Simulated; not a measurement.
# Rh (Fm-3m): phonon-mediated transition temperature

Wanted: λ, ω_log and Tc of Rh (Fm-3m). The cell shown first is a relaxed one, from steps not shown here.

Program: an electronic-structure code. Level of theory: DFT PBE, scalar-relativistic, plane waves, PseudoDojo norm-conserving pseudopotentials, in the first sound run; inputs show where later runs differ. Results are calculated unless marked as measured.

### 1. The cell after earlier relaxation steps

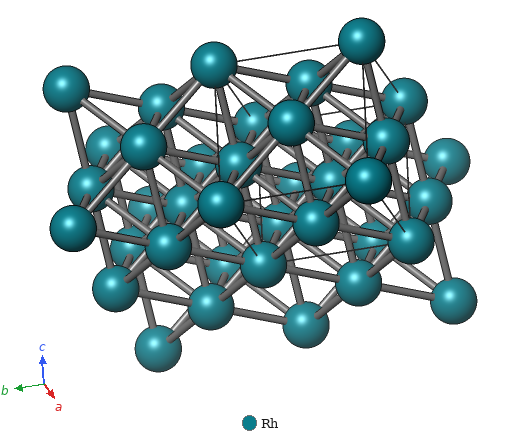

The starting structure, seen from a free direction (rhodium blue). 2×2×1 cells are drawn. This picture shows the conventional cell, with its axes. Some periodic images of atoms are drawn too.

As a file:

```cif
data_structure
_symmetry_space_group_name_H-M 'P 1'
_symmetry_Int_Tables_number 1
_cell_length_a 2.7092
_cell_length_b 2.7092
_cell_length_c 2.7092
_cell_angle_alpha 60.000
_cell_angle_beta 60.000
_cell_angle_gamma 60.000
_cell_volume 14.06
loop_
_atom_site_label
_atom_site_type_symbol
_atom_site_fract_x
_atom_site_fract_y
_atom_site_fract_z
_atom_site_occupancy
Rh1 Rh 0.00000 0.00000 0.00000 1
```

### 2. Electron–phonon run: PseudoDojo files

The run that gives the couplings also evaluates McMillan's and Allen and Dynes's formulas and, where asked, the Eliashberg equations, over a range of μ*.

Input file input.yaml:

```yaml
crystal:
  lattice:
    - [0.0, 1.9156983963, 1.9156983963]
    - [1.9156983963, 0.0, 1.9156983963]
    - [1.9156983963, 1.9156983963, 0.0]
  atoms:
    - { symbol: Rh, position: [0.0, 0.0, 0.0] }
kpoints:
  mp_grid: { grid: [12, 12, 12] }
hamiltonian:
  xc: pbe
  pseudopotentials: { kind: nc, accuracy: standard }
scf:
  occupations: { method: methfessel_paxton, width: 0.2 }
output:
  eigenvalues: true
phonons:
  method: dfpt
  qmesh: [4, 4, 4]
  temperatures: { t_max: 1000, t_step: 50 }
  qpath:
    path:
      - [[0.0, 0.0, 0.0], [0.5, 0.0, 0.5], [0.625, 0.25, 0.625]]
      - [[0.375, 0.375, 0.75], [0.0, 0.0, 0.0], [0.5, 0.5, 0.5], [0.5, 0.25, 0.75], [0.5, 0.0, 0.5]]
    npoints: 6
  electrical_resistivity:
    mesh: [20, 20, 20]
    temperatures: [20.0, 50.0, 80.0, 100.0, 150.0, 200.0, 273.0, 300.0, 400.0, 500.0, 600.0, 800.0]
  superconductivity: { mesh: [20, 20, 20], eliashberg_equations: false }
```

Command:

```console
> dft run input.yaml --threads 16 --pin off --max-ram 92160MiB --backend cuda --events-out ev --progress --plain --runs-dir out --max-vram 78GiB
```

Numbers of over 12 decimals in the logs are rounded to 6 here.

The program printed:

```text
Engine: dft, aarch64-unknown-linux-gnu
Pseudopotentials: kind: nc
Pseudopotential: Rh, nc, valence charge 17, recommended cutoff 1197.300995 eV (normal), Rh.nc.paw (PseudoDojo's, or run here from an input of PseudoDojo's; its table is named by hamiltonian.pseudopotentials.accuracy)
Functional definition: PBE
  parameter kappa = 0.804
  parameter beta = 0.066725
  exchange = pbe_x(kappa = kappa, mu = beta*pi^2/3)
  correlation = pbe_c(beta = beta)
[...]
Crystal: 1 atoms, lattice volume = 14.061 Å³
Basis set: ecut = 1197.300995 eV, 1363 PW (Γ), exchange–correlation on 64×64×64 points (8 copies of the dense FFT grid, shifted against one another)
Bands: 13, of which v1, the nominal top of the filled ones, is band 9 counted from 1 (8 counted from 0)
Symmetry: 48 space group operations
k-points: 72 of 1728
Non-local potential: Rh, projectors of the file, l = 0: 2, l = 1: 2, l = 2: 2
Initial density: superposition of atomic densities (chi_scale 0.1, normalization cell)
Initial wavefunctions: pseudopotential atomic-orbital guess
[...]
Functional: x = pbe(κ = 0.804, μ = 0.219515), c = pbe(β = 0.066725)
SCF iter   1: F=—  HF=-3192.077669 eV  |F-HF|=—  |Δ(HF+E_count)|=         —  Δρ=1.15e-1  dr2=1.62e0  ethr=3.10e-3  ⟨swp⟩=6.0  Hψ=5926  notcnv=0
preconditioner: auto → none  [metal: Δε(μ)=0.055 eV  Ē_g=13.580 eV  σ=0.200 eV  W_gap=0.23  n_scr=0 (ndim 8)  ℏωp=29.7 eV  f_vac=0.000  D(μ)=0.74/eV (n_scr^D=8)]
SCF iter   2: F=—  HF=-3191.646920 eV  |F-HF|=—  |Δ(HF+E_count)|=   4.31e-1  S|Δr|=    0.00e0  Δρ=4.48e-2  dr2=1.35e-1  ethr=3.10e-3  ⟨swp⟩=3.0  Hψ=2706  notcnv=0
[...]
SCF iter   8: F=-3191.602371 eV  HF=-3191.602371 eV  |F-HF|=4.55e-13  |Δ(HF+E_count)|=  2.98e-10  S|Δr|=    0.00e0  Δρ=1.10e-7  dr2=1.94e-13  ethr=1.00e-12  ⟨swp⟩=10.8  Hψ=7815  notcnv=0
SCF 1 converged in 8 iterations: F = -3191.602371 eV  dr2 = 1.94e-13
[...]
NSCF: frozen V_eff on 72 k-points, pencils in batches of 32, up to order 52
[...]
NSCF: frozen V_eff on 72 k-points
[...]
DFPT response loops at q = (0, 0, 0) (fractional): preconditioner auto → Kerker (q_TF=auto, 2.816 Å⁻¹) (partly filled bands, converged f_vac=0.000); β = 1.00, the filter's whole step (`scf.mixing.beta` (0.50) is not read by the response loops under this deck's `scf.mixing.preconditioner`; to damp them name `kerker` or `kerker_dos`, under which they read `scf.mixing.beta`, and type it under 1.00, their step now; both keys bind the ground state too); Anderson in place of MSR1; while a model of the screening serves, it and β = 1 on shorter waves in the place of filter and β
[...]
NSCF: frozen V_eff on 72 k-points
[...]
DFPT response loops at q = (0, 0, 0.25) (fractional): mixed as the last ones told, above
[...]
DFPT response loops at q = (0, 0, -0.5) (fractional): mixed as the last ones told, above
[...]
DFPT response loops at q = (0, 0.25, 0.25) (fractional): mixed as the last ones told, above
[...]
DFPT response loops at q = (0, 0.25, -0.5) (fractional): mixed as the last ones told, above
[...]
DFPT response loops at q = (0, 0.25, -0.25) (fractional): mixed as the last ones told, above
[...]
DFPT response loops at q = (0, -0.5, -0.5) (fractional): mixed as the last ones told, above
[...]
DFPT response loops at q = (0.25, -0.5, -0.25) (fractional): mixed as the last ones told, above
[...]
SCF iter   1: F=—  HF=-3192.077669 eV  |F-HF|=—  |Δ(HF+E_count)|=         —  Δρ=1.15e-1  dr2=1.62e0  ethr=3.10e-3  ⟨swp⟩=6.0  Hψ=5926  notcnv=0
SCF iter   2: F=—  HF=-3191.646920 eV  |F-HF|=—  |Δ(HF+E_count)|=   4.31e-1  S|Δr|=    0.00e0  Δρ=4.48e-2  dr2=1.35e-1  ethr=3.10e-3  ⟨swp⟩=3.0  Hψ=2706  notcnv=0
SCF iter   3: F=—  HF=-3191.603591 eV  |F-HF|=—  |Δ(HF+E_count)|=   4.33e-2  S|Δr|=    0.00e0  Δρ=1.54e-2  dr2=8.97e-3  ethr=7.92e-4  ⟨swp⟩=2.6  Hψ=2268  notcnv=0
SCF iter   4: F=—  HF=-3191.602358 eV  |F-HF|=—  |Δ(HF+E_count)|=   1.23e-3  S|Δr|=    0.00e0  Δρ=1.32e-3  dr2=5.26e-5  ethr=5.27e-5  ⟨swp⟩=1.5  Hψ=1183  notcnv=0
SCF iter   5: F=—  HF=-3191.602342 eV  |F-HF|=—  |Δ(HF+E_count)|=   1.56e-5  S|Δr|=    0.00e0  Δρ=1.31e-4  dr2=8.58e-7  ethr=3.10e-7  ⟨swp⟩=2.5  Hψ=1576  notcnv=0
SCF iter   6: F=—  HF=-3191.602371 eV  |F-HF|=—  |Δ(HF+E_count)|=   2.88e-5  S|Δr|=    0.00e0  Δρ=2.64e-5  dr2=1.31e-8  ethr=5.05e-9  ⟨swp⟩=2.6  Hψ=1509  notcnv=0
[...]
SCF 2 converged in 8 iterations: F = -3191.602371 eV  dr2 = 1.94e-13
[...]
SCF converged after 8 iterations
[...]
Hall coefficient in a weak field at 50 K (a third of the trace): 5.653e-11 m³/C (as a tensor it moves by 4.4 % between the two finest meshes); by each state's relaxation time: 5.570e-11 m³/C; by a constant relaxation time: 6.821e-11 m³/C
  mean free path at 80 K (of a tensor a third of its trace): 75.7 nm by what each carries, 60.5 by the Fermi surface alone
  Hall coefficient in a weak field at 80 K (a third of the trace): 6.928e-11 m³/C (as a tensor it moves by 4.2 % between the two finest meshes); by each state's relaxation time: 5.500e-11 m³/C; by a constant relaxation time: 6.804e-11 m³/C
  mean free path at 100 K (of a tensor a third of its trace): 42.1 nm by what each carries, 34.8 by the Fermi surface alone
  Hall coefficient in a weak field at 100 K (a third of the trace): 7.277e-11 m³/C (as a tensor it moves by 4.3 % between the two finest meshes); by each state's relaxation time: 5.372e-11 m³/C; by a constant relaxation time: 6.793e-11 m³/C
  mean free path at 150 K (of a tensor a third of its trace): 19.1 nm by what each carries, 16.6 by the Fermi surface alone
  Hall coefficient in a weak field at 150 K (a third of the trace): 7.404e-11 m³/C (as a tensor it moves by 3.9 % between the two finest meshes); by each state's relaxation time: 5.179e-11 m³/C; by a constant relaxation time: 6.773e-11 m³/C
  mean free path at 200 K (of a tensor a third of its trace): 12.6 nm by what each carries, 11.1 by the Fermi surface alone
  Hall coefficient in a weak field at 200 K (a third of the trace): 7.356e-11 m³/C (as a tensor it moves by 3.4 % between the two finest meshes); by each state's relaxation time: 5.110e-11 m³/C; by a constant relaxation time: 6.758e-11 m³/C
  mean free path at 273 K (of a tensor a third of its trace): 8.56 nm by what each carries, 7.62 by the Fermi surface alone
  Hall coefficient in a weak field at 273 K (a third of the trace): 7.302e-11 m³/C (as a tensor it moves by 2.6 % between the two finest meshes); by each state's relaxation time: 5.070e-11 m³/C; by a constant relaxation time: 6.727e-11 m³/C
  mean free path at 300 K (of a tensor a third of its trace): 7.68 nm by what each carries, 6.84 by the Fermi surface alone
  Hall coefficient in a weak field at 300 K (a third of the trace): 7.285e-11 m³/C (as a tensor it moves by 2.3 % between the two finest meshes); by each state's relaxation time: 5.059e-11 m³/C; by a constant relaxation time: 6.710e-11 m³/C
  mean free path at 400 K (of a tensor a third of its trace): 5.59 nm by what each carries, 5.00 by the Fermi surface alone
  Hall coefficient in a weak field at 400 K (a third of the trace): 7.208e-11 m³/C (as a tensor it moves by 1.4 % between the two finest meshes); by each state's relaxation time: 5.005e-11 m³/C; by a constant relaxation time: 6.618e-11 m³/C
  mean free path at 500 K (of a tensor a third of its trace): 4.41 nm by what each carries, 3.94 by the Fermi surface alone
  Hall coefficient in a weak field at 500 K (a third of the trace): 7.111e-11 m³/C (as a tensor it moves by 0.7 % between the two finest meshes); by each state's relaxation time: 4.935e-11 m³/C; by a constant relaxation time: 6.486e-11 m³/C
  mean free path at 600 K (of a tensor a third of its trace): 3.65 nm by what each carries, 3.26 by the Fermi surface alone
  Hall coefficient in a weak field at 600 K (a third of the trace): 7.008e-11 m³/C (as a tensor it moves by 0.3 % between the two finest meshes); by each state's relaxation time: 4.859e-11 m³/C; by a constant relaxation time: 6.327e-11 m³/C
  mean free path at 800 K (of a tensor a third of its trace): 2.71 nm by what each carries, 2.42 by the Fermi surface alone
  Hall coefficient in a weak field at 800 K (a third of the trace): 6.819e-11 m³/C (as a tensor it moves by 0.1 % between the two finest meshes); by each state's relaxation time: 4.725e-11 m³/C; by a constant relaxation time: 5.986e-11 m³/C
  the resistivity times a path that all electrons share, by the Fermi surface of the deck's mesh alone (a third of the trace): 3.454e-16 Ω·m²
  not converged in the mesh (λ; λ_tr; the resistivity at 20 K by 20.64 %; the resistivity at 50 K by 18.72 %; the resistivity at 80 K by 16.73 %; the resistivity at 100 K by 16.34 %; the resistivity at 150 K by 16.09 %; the resistivity at 200 K by 16.06 %; the resistivity at 273 K by 16.07 %; the resistivity at 300 K by 16.08 %; the resistivity at 400 K by 16.10 %; the resistivity at 500 K by 16.08 %; the resistivity [...]
  vibrations of 64 cells: unjudged by the run; compare a larger repeat
  the changes of the potential over all sites missed a rigid shift's by 0.00 % (the site terms' by 0.00 %)
  at the force constants' own smearing the fine mesh and the k-points of their solves give squared frequencies that differ by 7.7 % of the larger at the most, at (0, 0.25, -0.5)
--- Superconductivity: potentials and phonons of a 4×4×4 supercell ---
  pairing by harmonic phonons, in the closed forms alone; spin fluctuations are left out, and so is spin–orbit coupling
           mesh         λ    ħω_log (meV)  μ* declared at (meV)
       20×20×20    0.3804          20.879               21.618
       10×10×10    0.3462          20.814               21.560
          5×5×5    0.3224          20.473               21.324
  λ by the species' shares of the modes' patterns: Rh 0.3804
  transition temperature on the deck's mesh (K), isotropic and anisotropic, restricted to the Fermi surface (FSR) and over the full bandwidth (FBW), and the last with the density of states resolved in a narrower window:
        μ*   McMillan   Allen–Dynes      iso. FSR      iso. FBW    aniso. FSR    aniso. FBW  narrow window
      0.08      1.233         1.250             -             -             -             -              -
      0.10      0.755         0.764             -             -             -             -              -
      0.12      0.416         0.421             -             -             -             -              -
      0.13      0.294         0.297             -             -             -             -              -
      0.14      0.199         0.201             -             -             -             -              -
      0.16      0.078         0.079             -             -             -             -              -
      0.20      0.004         0.004             -             -             -             -              -
  not judged without the Eliashberg equations: between neighbouring meshes, the two finest first, λ moves by 9.01 % and 6.88 %
  vibrations of 64 cells: unjudged by the run; compare a larger repeat
  the changes of the potential over all sites missed a rigid shift's by 0.00 % (the site terms' by 0.00 %)
  at the force constants' own smearing the fine mesh and the k-points of their solves give squared frequencies that differ by 7.7 % of the larger at the most, at (0, 0.25, -0.5)
```

The job ended after 35 s (1 × NVIDIA GB200 with 16 threads of Arm Neoverse V2, shared host; peak memory 2.7 GiB; 6.5 min of CPU time).

This step gave:

- volume per atom: 14.06 Å³/atom
- metallic on mesh: yes
- gap on the k-mesh: 0 eV
- zero-point energy: 0.03177 eV/cell
- share of imaginary modes in the plain interpolation between solved wavevectors: 0
- highest frequency, solved or plainly interpolated: 236.9 cm⁻¹
- Debye temperature (second moment): 326 K
- resistivity at 300 K: 5.047 μΩ cm
- coupling constant λ: 0.3804
- density of states at the Fermi level: 0.6675 states/eV a spin and cell
- log mean phonon energy ħω_log: 20.88 meV
- transport coupling constant λ_tr: 0.4199, 0.4199, 0.4199 (xx, yy, zz)
- Drude plasma energy: 9.527, 9.527, 9.527 eV (xx, yy, zz)
- resistivity times mean free path: 3.454, 3.454, 3.454 × 10⁻¹⁶ Ω m² (xx, yy, zz)
- second-moment phonon energy ħω₂: 21.62 meV
- coupling λ by branch: 0.142, 0.136, 0.102 (branches by rank of frequency)

Transition temperatures:

```csv
μ*,McMillan Tc (K),Allen–Dynes Tc (K)
0.08,1.23,1.25
0.1,0.755,0.764
0.12,0.416,0.421
0.13,0.294,0.297
0.14,0.199,0.201
0.16,0.0781,0.0789
0.2,0.00423,0.00427
```

### 3. Resistivity: finite displacements

Finite displacements in a supercell are the other road to force constants and couplings; here with the base functional.

This step: DFT PBE, scalar-relativistic, plane waves, PAW; PAW set soft_1.

Changes to input.yaml since step 2:

```diff
@@ -2,5 +2,5 @@
   lattice:
-    - [0.0, 1.9156983963, 1.9156983963]
-    - [1.9156983963, 0.0, 1.9156983963]
-    - [1.9156983963, 1.9156983963, 0.0]
+    - [0.0, 1.9152441178, 1.9152441178]
+    - [1.9152441178, 0.0, 1.9152441178]
+    - [1.9152441178, 1.9152441178, 0.0]
   atoms:
@@ -11,3 +11,3 @@
   xc: pbe
-  pseudopotentials: { kind: nc, accuracy: standard }
+  pseudopotentials: { kind: paw, paw: { folder: soft_1 } }
 scf:
@@ -17,4 +17,4 @@
 phonons:
-  method: dfpt
-  qmesh: [4, 4, 4]
+  method: fd
+  supercell: [4, 4, 4]
   temperatures: { t_max: 1000, t_step: 50 }
```

The program printed:

```text
[...]
Crystal: 64 atoms, lattice volume = 899.254 Å³
Basis set: ecut = 420 eV, 17477 PW (Γ), exchange–correlation on 150×150×150 points (8 copies of the dense FFT grid, shifted against one another)
Bands: 832, of which v1, the nominal top of the filled ones, is band 544 counted from 1 (543 counted from 0)
Symmetry: 3072 space group operations
k-points: 4 of 27
[...]
SCF iter   1: F=—  HF=-409788.020808 eV  |F-HF|=—  |Δ(HF+E_count)|=         —  Δρ=4.88e-8  dr2=3.62e-12  ethr=1.00e-12  ⟨swp⟩=4.0  Hψ=7868  notcnv=0
[...]
SCF iter   2: F=-409788.020808 eV  HF=-409788.020808 eV  |F-HF|=0.00e0  |Δ(HF+E_count)|=  5.82e-11  S|Δr|=    0.00e0  Δρ=2.74e-8  dr2=1.15e-12  ethr=1.00e-12  ⟨swp⟩=2.0  Hψ=5519  notcnv=0
SCF 1 converged in 2 iterations: F = -409788.020808 eV  dr2 = 1.15e-12
[...]
Symmetry: 8 space group operations
k-points: 6 of 27 (time reversal used)
[...]
iter 1 solved again at ethr=5.27e-9 eV; its pass at ethr=3.10e-3 eV (dr2=5.73e-5 eV) is discarded
[...]
SCF iter   8: F=-409788.020771 eV  HF=-409788.020771 eV  |F-HF|=1.16e-10  |Δ(HF+E_count)|=  5.82e-11  S|Δr|=    0.00e0  Δρ=5.70e-9  dr2=4.99e-13  ethr=1.00e-12  ⟨swp⟩=4.0  Hψ=13277  notcnv=0
SCF 2 converged in 8 iterations: F = -409788.020771 eV  dr2 = 4.99e-13
[...]
Crystal: 1 atoms, lattice volume = 14.051 Å³
Basis set: ecut = 420 eV, 283 PW (Γ), exchange–correlation on 40×40×40 points (8 copies of the dense FFT grid, shifted against one another)
Bands: 13, of which v1, the nominal top of the filled ones, is band 9 counted from 1 (8 counted from 0)
[...]
SCF iter   1: F=—  HF=-6403.422461 eV  |F-HF|=—  |Δ(HF+E_count)|=         —  Δρ=1.11e-1  dr2=1.63e0  ethr=3.10e-3  ⟨swp⟩=4.2  Hψ=4877  notcnv=0
[...]
SCF iter   7: F=-6402.937825 eV  HF=-6402.937825 eV  |F-HF|=3.64e-12  |Δ(HF+E_count)|=  4.62e-10  S|Δr|=    0.00e0  Δρ=5.91e-7  dr2=9.34e-12  ethr=1.00e-12  ⟨swp⟩=1.9  Hψ=2810  notcnv=0
SCF 3 converged in 7 iterations: F = -6402.937825 eV  dr2 = 9.34e-12
[...]
SCF converged after 2 iterations
[...]
vibrations of 64 cells: unjudged by the run; compare a larger repeat
[...]
--- Superconductivity: potentials and phonons of a 4×4×4 supercell ---
[...]
mesh         λ    ħω_log (meV)  μ* declared at (meV)
       20×20×20    0.3844          20.819               21.553
       10×10×10    0.3494          20.746               21.491
          5×5×5    0.3262          20.393               21.246
  λ by the species' shares of the modes' patterns: Rh 0.3844
[...]
0.08      1.296         1.315             -             -             -             -              -
      0.10      0.803         0.813             -             -             -             -              -
      0.12      0.449         0.455             -             -             -             -              -
      0.13      0.320         0.324             -             -             -             -              -
      0.14      0.220         0.222             -             -             -             -              -
      0.16      0.089         0.090             -             -             -             -              -
      0.20      0.005         0.005             -             -             -             -              -
[...]
vibrations of 64 cells: unjudged by the run; compare a larger repeat
[...]
```

It took 36 s on 1 × NVIDIA GB200 with 16 threads; peak memory 2.6 GiB.

This step gave:

```yaml
volume_per_atom: 14.05 Å³/atom
zero_point_energy: 0.03169 eV/cell
highest_frequency_solved_or_plainly_interpolated: 236.1 cm⁻¹
debye_temperature_second_moment: 325 K
resistivity_at_300_k: 5.02 μΩ cm
coupling_constant_lambda: 0.3844
density_of_states_at_the_fermi_level: 0.6678 states/eV a spin and cell
log_mean_phonon_energy_omega_log: 20.82 meV
transport_coupling_constant_lambda_tr: 0.424, 0.424, 0.424 (xx, yy, zz)
drude_plasma_energy: 9.602, 9.602, 9.602 eV (xx, yy, zz)
resistivity_times_mean_free_path: 3.425, 3.425, 3.425 × 10⁻¹⁶ Ω m² (xx, yy, zz)
second_moment_phonon_energy_omega: 21.55 meV
coupling_lambda_by_branch: 0.144, 0.137, 0.103 (branches by rank of frequency)
```

Transition temperatures:

```csv
μ*,McMillan Tc (K),Allen–Dynes Tc (K)
0.08,1.3,1.32
0.1,0.803,0.813
0.12,0.449,0.455
0.13,0.32,0.324
0.14,0.22,0.222
0.16,0.0886,0.0896
0.2,0.0054,0.00545
```

[end of part 1 of 2]

[Logs are printed without paths, hosts, clocks, repeated set-up lines and the standing remarks that a program may print on its own settings, such as how far it seeks lower states.]

[Hosts, paths, dates, database ids (printed as entryN), source tags and the programs' standing remarks are cut or masked in the printed files.]
